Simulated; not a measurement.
**The interstitial Cu_i (void) in SrO (Fm-3m) at charge +1**

Wanted: the geometry of Cu_i (void) at charge +1 in SrO (Fm-3m), and the states that it brings. We take a cell of 54 host atoms with 1 Cu put in.

Calculated with an electronic-structure code; plane-wave PAW DFT, r2SCAN; relaxation and single points of a defect supercell at fixed charge in a uniform background.

## (1) Starting point

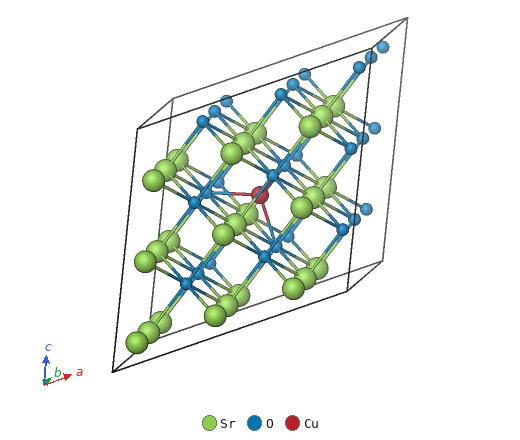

The starting structure, seen slightly off an axis (strontium green, oxygen blue, copper red). Bonds to atoms that aren't drawn are left out.

The cell holds 55 atoms: 27 Sr, 27 O and 1 Cu. Its edges and angles: a = 10.947 Å, b = 10.947 Å, c = 10.947 Å, α = 60.0°, β = 60.0°, γ = 60.0°. It derives from SrO (space group Fm-3m). Nearest the centre at fractional (0.250, 0.250, 0.917): Cu55 at 0.00 Å, O26 at 2.23 Å, Sr1 at 2.23 Å, Sr11 at 2.23 Å, O20 at 2.23 Å, Sr23 at 2.23 Å, O8 at 2.23 Å, O30 at 2.23 Å. The cell carries charge +1.

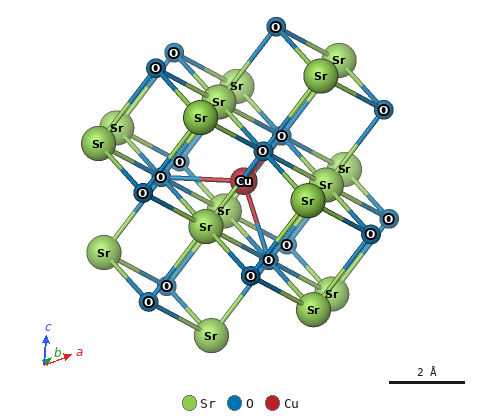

The atoms within 5 Å of the centre.

Screening for the image-charge correction: ε∞ = 3.86, ε0 = 21.43, computed on the host (DFPT, PBEsol, on the r2SCAN cell), and a cell off the functional's own equilibrium shifts the ionic part.

The cell's shortest repeat is 10.9 Å.

## (2) Relaxing the atoms, r2SCAN

Random displacements of about 0.05 Å break the site symmetry at the start, so that the relaxation can reach a distorted minimum if there is one. Forces are taken at one point at (¼, ¼, ¼). The cell holds 1 electron fewer than the neutral one, with a uniform background that keeps it neutral on the whole.

qp1.relax/input.yaml

```yaml
crystal:
  lattice:
    - [0.0, 7.74040792, 7.74040792]
    - [7.74040792, 0.0, 7.74040792]
    - [7.74040792, 7.74040792, 0.0]
  atoms:
    - { symbol: Sr, position: [0.16666667, 0.16666667, 0.16666667] }
    - { symbol: O, position: [0.0, 0.0, 0.0] }
    - { symbol: Sr, position: [0.16666667, 0.16666667, 0.5] }
    - { symbol: O, position: [0.0, 0.0, 0.33333333] }
    - { symbol: Sr, position: [0.16666667, 0.16666667, 0.83333333] }
    - { symbol: O, position: [0.0, 0.0, 0.66666667] }
    - { symbol: Sr, position: [0.16666667, 0.5, 0.16666667] }
    - { symbol: O, position: [0.0, 0.33333333, 0.0] }
    - { symbol: Sr, position: [0.16666667, 0.5, 0.5] }
    - { symbol: O, position: [0.0, 0.33333333, 0.33333333] }
    - { symbol: Sr, position: [0.16666667, 0.5, 0.83333333] }
    - { symbol: O, position: [0.0, 0.33333333, 0.66666667] }
    - { symbol: Sr, position: [0.16666667, 0.83333333, 0.16666667] }
    - { symbol: O, position: [0.0, 0.66666667, 0.0] }
    - { symbol: Sr, position: [0.16666667, 0.83333333, 0.5] }
    - { symbol: O, position: [0.0, 0.66666667, 0.33333333] }
    - { symbol: Sr, position: [0.16666667, 0.83333333, 0.83333333] }
    - { symbol: O, position: [0.0, 0.66666667, 0.66666667] }
    - { symbol: Sr, position: [0.5, 0.16666667, 0.16666667] }
    - { symbol: O, position: [0.33333333, 0.0, 0.0] }
    - { symbol: Sr, position: [0.5, 0.16666667, 0.5] }
    - { symbol: O, position: [0.33333333, 0.0, 0.33333333] }
    - { symbol: Sr, position: [0.5, 0.16666667, 0.83333333] }
    - { symbol: O, position: [0.33333333, 0.0, 0.66666667] }
    - { symbol: Sr, position: [0.5, 0.5, 0.16666667] }
    - { symbol: O, position: [0.33333333, 0.33333333, 0.0] }
    - { symbol: Sr, position: [0.5, 0.5, 0.5] }
    - { symbol: O, position: [0.33333333, 0.33333333, 0.33333333] }
    - { symbol: Sr, position: [0.5, 0.5, 0.83333333] }
    - { symbol: O, position: [0.33333333, 0.33333333, 0.66666667] }
    - { symbol: Sr, position: [0.5, 0.83333333, 0.16666667] }
    - { symbol: O, position: [0.33333333, 0.66666667, 0.0] }
    - { symbol: Sr, position: [0.5, 0.83333333, 0.5] }
    - { symbol: O, position: [0.33333333, 0.66666667, 0.33333333] }
    - { symbol: Sr, position: [0.5, 0.83333333, 0.83333333] }
    - { symbol: O, position: [0.33333333, 0.66666667, 0.66666667] }
    - { symbol: Sr, position: [0.83333333, 0.16666667, 0.16666667] }
    - { symbol: O, position: [0.66666667, 0.0, 0.0] }
    - { symbol: Sr, position: [0.83333333, 0.16666667, 0.5] }
    - { symbol: O, position: [0.66666667, 0.0, 0.33333333] }
    - { symbol: Sr, position: [0.83333333, 0.16666667, 0.83333333] }
    - { symbol: O, position: [0.66666667, 0.0, 0.66666667] }
    - { symbol: Sr, position: [0.83333333, 0.5, 0.16666667] }
    - { symbol: O, position: [0.66666667, 0.33333333, 0.0] }
    - { symbol: Sr, position: [0.83333333, 0.5, 0.5] }
    - { symbol: O, position: [0.66666667, 0.33333333, 0.33333333] }
    - { symbol: Sr, position: [0.83333333, 0.5, 0.83333333] }
    - { symbol: O, position: [0.66666667, 0.33333333, 0.66666667] }
    - { symbol: Sr, position: [0.83333333, 0.83333333, 0.16666667] }
    - { symbol: O, position: [0.66666667, 0.66666667, 0.0] }
    - { symbol: Sr, position: [0.83333333, 0.83333333, 0.5] }
    - { symbol: O, position: [0.66666667, 0.66666667, 0.33333333] }
    - { symbol: Sr, position: [0.83333333, 0.83333333, 0.83333333] }
    - { symbol: O, position: [0.66666667, 0.66666667, 0.66666667] }
    - { symbol: Cu, position: [0.25, 0.25, 0.916667] }
  host:
    repeats: [3, 3, 3]
    atoms:
      - { symbol: Sr, position: [0.5, 0.5, 0.5] }
      - { symbol: O, position: [0.0, 0.0, 0.0] }
total_charge: 1
basis:
  ecutwfc: 500
  xc_grid: 2
hamiltonian:
  xc: r2scan
  pseudopotentials: { kind: paw, paw: { folder: soft_1 } }
kpoints:
  mp_grid: { grid: [1, 1, 1], shift: [0.25, 0.25, 0.25] }
scf:
  occupations: { method: fixed }
  max_iter: 60
output:
  forces: true
  charged_corrections:
    epsilon: 3.86
    static_epsilon: 21.43
    defect_position: [0.25, 0.25, 0.916667]
relax:
  f_tol: 0.02
  max_steps: 80
  random_displacement: { amplitude: 0.05, seed: 7983 }
checkpoint:
  write: "../qp1.relax.run"
  compress: false
  write_wavefunctions: true
  write_every: 100000
```

Launch:

```console
dft run input.yaml --threads 4 --pin off --max-ram 15073MiB --backend cpu --events-out ev --progress --plain --runs-dir out
```

Numbers of over 12 decimals in the logs are rounded to 6 here.

The program printed:

```text
[... repeated set-up lines and file paths are left out, and long positions are rounded to six places ...]
Engine: dft, aarch64-unknown-linux-gnu
Pseudopotentials: kind: paw
Pseudopotential: Sr, paw, valence charge 10, recommended cutoff 500 eV (meta_gga), soft_1/Sr.paw
Pseudopotential: O, paw, valence charge 6, recommended cutoff 500 eV (meta_gga), soft_1/O.paw
Pseudopotential: Cu, paw, valence charge 19, recommended cutoff 500 eV (meta_gga), soft_1/Cu.paw
Functional definition: r2SCAN
  parameter k0 = 0.174
  parameter k1 = 0.065
  parameter a1 = 4.9479
  exchange = r2scan_x(k0 = k0, k1 = k1, a1 = a1)
  correlation = r2scan_c
Crystal: 55 atoms, lattice volume = 927.516 Å³
Basis set: ecut = 500 eV, 23505 PW (Γ), exchange–correlation on 160×160×160 points (8 copies of the dense FFT grid, shifted against one another)
Bands: 280, of which v1, the nominal top of the filled ones, is band 225 counted from 1 (224 counted from 0)
Symmetry: 1 space group operations
k-points: 1
Non-local potential: Sr, projectors of the file, l = 0: 3, l = 1: 2, l = 2: 2
Non-local potential: O, projectors of the file, l = 0: 2, l = 1: 2, l = 2: 1
Non-local potential: Cu, projectors of the file, l = 0: 3, l = 1: 2, l = 2: 3, l = 3: 1
PAW form: soft (Blöchl's): semilocal exchange-correlation on the pseudo side does not see the compensation charge
PAW frozen core: Sr, regenerated for the run's functional (the file was generated under x = pbe(κ = 0.804, μ = 0.219515), c = pbe(β = 0.066725))
PAW frozen core: O, regenerated for the run's functional (the file was generated under x = pbe(κ = 0.804, μ = 0.219515), c = pbe(β = 0.066725))
PAW frozen core: Cu, regenerated for the run's functional (the file was generated under x = pbe(κ = 0.804, μ = 0.219515), c = pbe(β = 0.066725))
PAW one-centre angular grid: Sr, 302 points (default); XC on 160 Gauss nodes
PAW one-centre angular grid: O, 302 points (default); XC on 160 Gauss nodes
PAW one-centre angular grid: Cu, 590 points (default); XC on 160 Gauss nodes
Initial density: superposition of atomic densities (chi_scale 0.1, normalization cell, long waves kept (reshape's long-wave potential 0.07 eV rms))
Initial wavefunctions: pseudopotential atomic-orbital guess
Functional: x = r2scan, c = r2scan; τ floored in thin density (d = 2e-4 eV/Å³)
SCF iter   1: F=—  HF=-118064.898463 eV  |F-HF|=—  |Δ(HF+E_count)|=         —  Δρ=7.32e-2  dr2=4.01e1  dr2_τ=1.92e0  ethr=3.10e-3  ⟨swp⟩=8.0  Hψ=1266  notcnv=0  defer=52
preconditioner: auto → Resta (q_TF=auto, 2.418 Å⁻¹)  ε∞=3.3  [insulator: Δε(μ)=2.507 eV  Ē_g=15.796 eV  n_scr=228 (ndim 8)  ℏωp=24.0 eV  f_vac=0.000  ε∞_Penn≈3.3]
SCF iter   2: F=—  HF=-118063.840380 eV  |F-HF|=—  |Δ(HF+E_count)|=    1.06e0  Δρ=3.01e-2  dr2=1.05e1  dr2_τ=1.27e0  ethr=3.10e-3  ⟨swp⟩=3.0  Hψ=502  notcnv=0  defer=52
SCF iter   3: F=—  HF=-118063.679320 eV  |F-HF|=—  |Δ(HF+E_count)|=   1.61e-1  Δρ=1.66e-2  dr2=2.70e0  dr2_τ=1.37e-1  ethr=2.33e-3  ⟨swp⟩=2.0  Hψ=390  notcnv=0  defer=51
SCF iter   4: F=—  HF=-118064.871462 eV  |F-HF|=—  |Δ(HF+E_count)|=    1.19e0  Δρ=1.75e-2  dr2=1.70e0  dr2_τ=5.10e-2  ethr=6.00e-4  ⟨swp⟩=3.0  Hψ=614  notcnv=0  defer=52
SCF iter   5: F=—  HF=-118064.401880 eV  |F-HF|=—  |Δ(HF+E_count)|=   4.70e-1  Δρ=3.21e-3  dr2=6.50e-2  dr2_τ=4.50e-3  ethr=3.78e-4  ⟨swp⟩=6.0  Hψ=619  notcnv=0  defer=53
SCF iter   6: F=—  HF=-118064.418642 eV  |F-HF|=—  |Δ(HF+E_count)|=   1.68e-2  Δρ=9.66e-4  dr2=5.95e-3  dr2_τ=5.57e-4  ethr=1.44e-5  ⟨swp⟩=4.0  Hψ=529  notcnv=0  defer=53
SCF iter   7: F=—  HF=-118064.422153 eV  |F-HF|=—  |Δ(HF+E_count)|=   3.51e-3  Δρ=4.19e-4  dr2=1.10e-3  dr2_τ=9.98e-5  ethr=1.32e-6  ⟨swp⟩=2.0  Hψ=318  notcnv=0  defer=53
SCF iter   8: F=—  HF=-118064.422472 eV  |F-HF|=—  |Δ(HF+E_count)|=   3.19e-4  Δρ=2.46e-4  dr2=4.22e-4  dr2_τ=4.46e-5  ethr=2.44e-7  ⟨swp⟩=2.0  Hψ=420  notcnv=0  defer=53
SCF iter   9: F=-118064.422427 eV  HF=-118064.422429 eV  |F-HF|=1.46e-6  |Δ(HF+E_count)|=   4.34e-5  Δρ=2.66e-5  dr2=5.01e-6  dr2_τ=6.37e-7  ethr=2.22e-9  ⟨swp⟩=4.0  Hψ=1236  notcnv=0
SCF 1 converged in 9 iterations: F = -118064.422427 eV  dr2 = 5.01e-6
  greatest PAW one-centre occupation: 1.002 electrons in one spin orbital (limit 2), on the Cu atom at site 54 (counted from 0), in its partial waves of l = 0
relax step   1: F+E_penalty+E_count = -118064.42242750 eV  Δ(F+E_penalty+E_count) = +0.000e0 eV  max|allowed force component| = 3.623e0 eV/Å  Δτ_max = 0.0000 Å  (9 SCF iters, dr2 threshold 1.00e-5 eV, accepted)
[... the SCF cycles and remarks between the steps are left out from here to the last step ...]
relax step   2: F+E_penalty+E_count = -118067.44731329 eV  Δ(F+E_penalty+E_count) = -3.025e0 eV  max|allowed force component| = 9.445e-1 eV/Å  Δτ_max = 0.1950 Å  (7 SCF iters, dr2 threshold 1.00e-4 eV, accepted)
relax step   3: F+E_penalty+E_count = -118067.76291703 eV  Δ(F+E_penalty+E_count) = -3.156e-1 eV  max|allowed force component| = 4.355e-1 eV/Å  Δτ_max = 0.1338 Å  (7 SCF iters, dr2 threshold 5.58e-5 eV, accepted)
relax step   4: F+E_penalty+E_count = -118067.97371404 eV  Δ(F+E_penalty+E_count) = -2.108e-1 eV  max|allowed force component| = 1.424e-2 eV/Å  Δτ_max = 0.0693 Å  (7 SCF iters, dr2 threshold 1.29e-5 eV, accepted)
iter 1 solved again at ethr=7.93e-10 eV; its pass at ethr=3.10e-3 eV (dr2=3.57e-6 eV) is discarded
SCF iter   1: F=—  HF=-118067.973713 eV  |F-HF|=—  |Δ(HF+E_count)|=         —  Δρ=2.25e-5  dr2=3.57e-6  dr2_τ=2.61e-7  ethr=7.93e-10  ⟨swp⟩=1.0  Hψ=707  notcnv=0  defer=51
SCF iter   2: F=—  HF=-118067.973714 eV  |F-HF|=—  |Δ(HF+E_count)|=   7.86e-7  Δρ=1.25e-5  dr2=1.22e-6  dr2_τ=7.42e-8  ethr=7.92e-10  ⟨swp⟩=2.0  Hψ=318  notcnv=0  defer=51
SCF iter   3: F=—  HF=-118067.973715 eV  |F-HF|=—  |Δ(HF+E_count)|=   7.51e-7  Δρ=1.14e-5  dr2=9.47e-7  dr2_τ=1.00e-7  ethr=2.72e-10  ⟨swp⟩=2.0  Hψ=456  notcnv=0  defer=51
SCF iter   4: F=-118067.973715 eV  HF=-118067.973715 eV  |F-HF|=7.30e-8  |Δ(HF+E_count)|=   1.30e-7  Δρ=3.91e-6  dr2=8.20e-8  dr2_τ=1.17e-9  ethr=2.22e-11  ⟨swp⟩=4.0  Hψ=1271  notcnv=0
SCF 5 converged in 4 iterations: F = -118067.973715 eV  dr2 = 8.20e-8
relax step   5: F+E_penalty+E_count = -118067.97371479 eV  Δ(F+E_penalty+E_count) = -7.492e-7 eV  max|allowed force component| = 1.441e-2 eV/Å  Δτ_max = 0.0000 Å  (4 SCF iters, accepted)
NSCF: frozen V_eff on 1 k-points
the band table was solved once a step of the walk had ended and its energy, with any forces and stress, was formed, with the checks that follow a solve (1446 applications of the Hamiltonian). They found nothing against the state; [...]
iter 1 solved again at ethr=1.81e-11 eV; its pass at ethr=3.10e-3 eV (dr2=8.15e-8 eV) is discarded
SCF iter   1: F=—  HF=-118067.973715 eV  |F-HF|=—  |Δ(HF+E_count)|=         —  Δρ=3.91e-6  dr2=8.20e-8  dr2_τ=1.18e-9  ethr=1.81e-11  ⟨swp⟩=1.0  Hψ=777  notcnv=0
SCF iter   2: F=-118067.973715 eV  HF=-118067.973715 eV  |F-HF|=7.23e-8  |Δ(HF+E_count)|=   6.20e-9  Δρ=2.82e-6  dr2=4.85e-8  dr2_τ=1.70e-9  ethr=1.81e-11  ⟨swp⟩=5.0  Hψ=904  notcnv=0
SCF 6 converged in 2 iterations: F = -118067.973715 eV  dr2 = 4.85e-8
NSCF: frozen V_eff on 1 k-points
the band table was solved once a step of the walk had ended and its energy, with any forces and stress, was formed, with the checks that follow a solve (996 applications of the Hamiltonian). They found nothing against the state; [...]
SCF converged after 2 iterations
Free energy (F): -118067.973715 eV
Harris-Foulkes:  -118067.973715 eV  (|F-HF|=7.23e-8)
Internal energy: -118067.973715 eV  (E = F + TS)
E sigma→0 (E₀):  -118067.973715 eV
Fermi energy:    8.672690 eV
--- Per-component energies (eV) ---
  E_band       = -2330.435632
  E_kinetic    = 11207.893393
  E_local      = -31485.367327  (includes V_loc(G=0)·N_el)
  E_nonlocal   = 8588.598552
  E_hartree    = 9819.725126
  E_xc         = -6483.566254
  E_vxc        = -7527.128176  (∫ρ·V_xc dr)
  E_paw        = -79503.605407  (= ΣΔE_a)
  E_vpaw       = -3185.456456  (= ΣTr[D̂ρ^β])
  E_aug_tail   = 0.007709  (compensation charges beyond the density's cutoff)
  E_vtau       = 431.589649  (kinetic-family band-sum trace: ∫τ·v_τ [+ j·A + Jᵃ·Aᵃ] dr)
  E_ewald      = -30206.553012
  E_core_change = -5.106495  (= ΣΔE_core)
  E_smearing   = -0.000000  (= −TS)
  E_closure    = -0.000000  (closes the sum)
  E_deformation_potential = 18.865214  (in the stress; not in F)
  Σ components = -118067.973715   (vs F -118067.973715, Δ=0.00e0)
--- Forces (eV/Å), atoms counted from 1 ---
  atom   1  Sr     0.00268703     0.00114226    -0.00616449
  atom   2  O     -0.00003765     0.00080210    -0.00149241
  [... 2 atoms left out ...]
  atom   5  Sr     0.00214235    -0.00018539    -0.00261672
  [... 2 atoms left out ...]
  atom   8  O      0.00860365    -0.01257752    -0.01229748
  [... 1 atom left out ...]
  atom  10  O     -0.00144741    -0.00151760     0.00258491
  atom  11  Sr    -0.00368028    -0.00249200    -0.00191393
  [... 8 atoms left out ...]
  atom  20  O     -0.01162737     0.00926548    -0.00913774
  [... 2 atoms left out ...]
  atom  23  Sr     0.00196750    -0.00664200    -0.00770988
  [... 2 atoms left out ...]
  atom  26  O      0.00822763     0.00972832     0.01022618
  [... 3 atoms left out ...]
  atom  30  O     -0.00822695    -0.01005508     0.00749699
  [... 24 atoms left out ...]
  atom  55  Cu     0.01438893     0.01001265     0.00663042
  max |Σ_I F_I| component: 3.31e-3 eV/Å
--- Charged-cell corrections in eV (Makov–Payne, q = +1.000 e, ε = 21.430) ---
  F (periodic)     = -118067.973715  (uncorrected; the corrections below are reported, never added to it)
  E_corr1          = +0.099502  (monopole, q²α_M/2εL)
  F Makov-Payne    = -118067.874213  (F + E_corr1; no measured alignment; for a localised charge, not one spread in a band: unchecked)
  no potential alignment in this run, which stands beside a crystal: run the host's input off dft write-host-input, and read the two finished runs by dft place-levels (neither reads a slab, a wire or a sheet, whose cell leaves a vacuum)
--- Band table (eV) ---
  k-point 0: bands = ["-105.6963", "-61.5891", "-61.5837", "-61.5810", [... 272 left out ...] "15.7236", "15.8225", "15.8231", "16.1399"]
--- Relaxed structure (5 steps of the walk, 5 accepted, 0 SCFs on fresh bases) ---
  F+E_penalty+E_count = -118067.97371479 eV   max|allowed force component| = 1.441e-2 eV/Å
  atoms:
    - { symbol: Sr, position: [0.156656, 0.155981, 0.197695] }
    - { symbol: O, position: [-0.001847, -0.002447, 0.001067] }
    [... 2 atoms left out ...]
    - { symbol: Sr, position: [0.156397, 0.155692, 0.822762] }
    [... 2 atoms left out ...]
    - { symbol: O, position: [0.013468, 0.328622, -0.004443] }
    [... 1 atom left out ...]
    - { symbol: O, position: [-0.001810, 0.333908, 0.336510] }
    - { symbol: Sr, position: [0.156457, 0.530974, 0.823046] }
    [... 8 atoms left out ...]
    - { symbol: O, position: [0.329287, 0.012545, -0.004377] }
    [... 2 atoms left out ...]
    - { symbol: Sr, position: [0.532102, 0.155724, 0.822784] }
    [... 2 atoms left out ...]
    - { symbol: O, position: [0.329251, 0.328561, -0.004364] }
    [... 3 atoms left out ...]
    - { symbol: O, position: [0.329443, 0.328556, 0.679418] }
    [... 24 atoms left out ...]
    - { symbol: Cu, position: [0.250718, 0.249415, 0.916007] }
```

Run time: 2.1 min. Hardware: 4 threads of Arm Neoverse V1, shared host; peak memory 2.3 GiB; 8.3 min of CPU time.

Relaxation path:

| step | energy less that of the first step (eV) | largest force component (eV/Å) |
| --- | --- | --- |
| 1 | 0.0000 | 3.6234 |
| 2 | -3.0249 | 0.9445 |
| 3 | -3.3405 | 0.4355 |
| 4 | -3.5513 | 0.0142 |
| 5 | -3.5513 | 0.0144 |

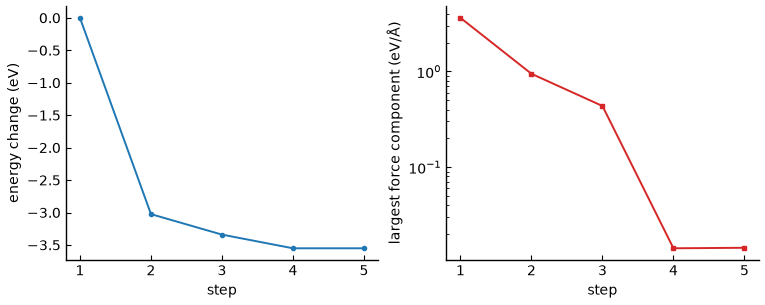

Energy and largest force along the relaxation.

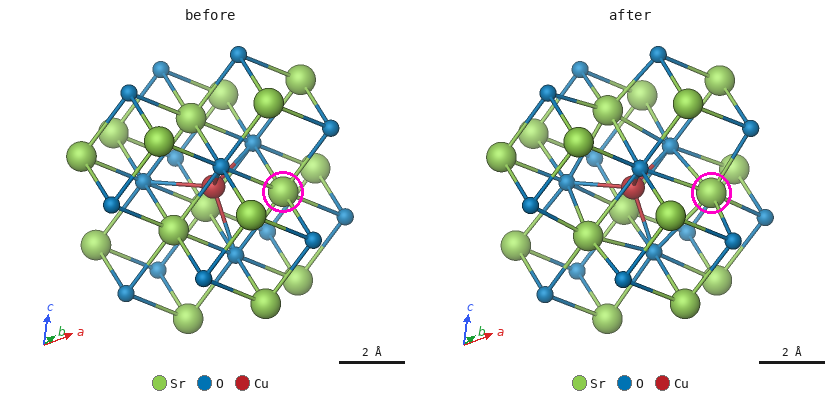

Before and after: the atoms that start within 5 Å of the centre. Sr23, which moves most, is ringed if it is among them.

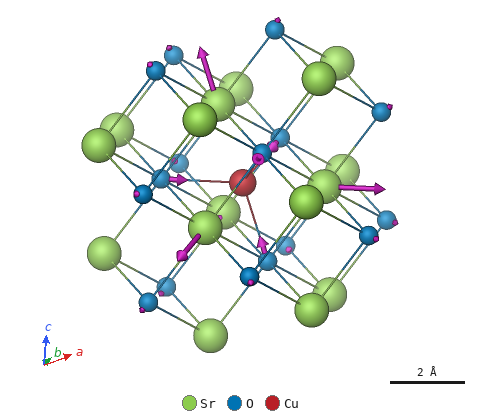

Displacements in the relaxation from the typed sites near the centre, exaggerated, the mean shift taken out; the longest in the cell stands for 0.28 Å.

The atoms that moved most (Å, from the sites as typed, ahead of the random displacement, the mean shift of all atoms taken out):

| atom | dx | dy | dz | length |
| --- | --- | --- | --- | --- |
| Sr23 | -0.163 | 0.165 | 0.165 | 0.284 |
| Sr5 | -0.164 | -0.164 | -0.164 | 0.283 |
| Sr11 | 0.163 | -0.161 | 0.161 | 0.280 |
| Sr1 | 0.161 | 0.160 | -0.159 | 0.278 |
| O8 | -0.068 | 0.068 | 0.068 | 0.118 |
| O26 | -0.067 | -0.068 | -0.068 | 0.117 |
| O20 | 0.066 | -0.067 | 0.067 | 0.116 |
| O30 | 0.065 | 0.066 | -0.066 | 0.114 |

The largest force component ends at 0.0144 eV/Å, within the tolerance of 0.02 eV/Å. The energy fell by 3.55 eV, counted from the randomly displaced start.

Neighbours of Cu55 at the end:

| atom | distance (Å) |
| --- | --- |
| O30 | 2.115 |
| O20 | 2.117 |
| O8 | 2.121 |
| O26 | 2.121 |
| Sr5 | 2.514 |
| Sr23 | 2.515 |
| Sr11 | 2.517 |
| Sr1 | 2.518 |

(Part 1 of 2 ends here.)

[Logs are printed without paths, hosts, clocks, repeated set-up lines and the standing remarks that a program may print on its own settings, such as how far it seeks lower states.]

[Hosts, paths, dates, database ids (printed as entryN), source tags and the programs' standing remarks are cut or masked in the printed files.]

[A defect's name tells the site on which it was built; relaxed atoms can leave that site.]

[For some hosts the program warned that the k-mesh of the response run may be too coarse for force constants and the static dielectric constant; such warnings are not shown here.]
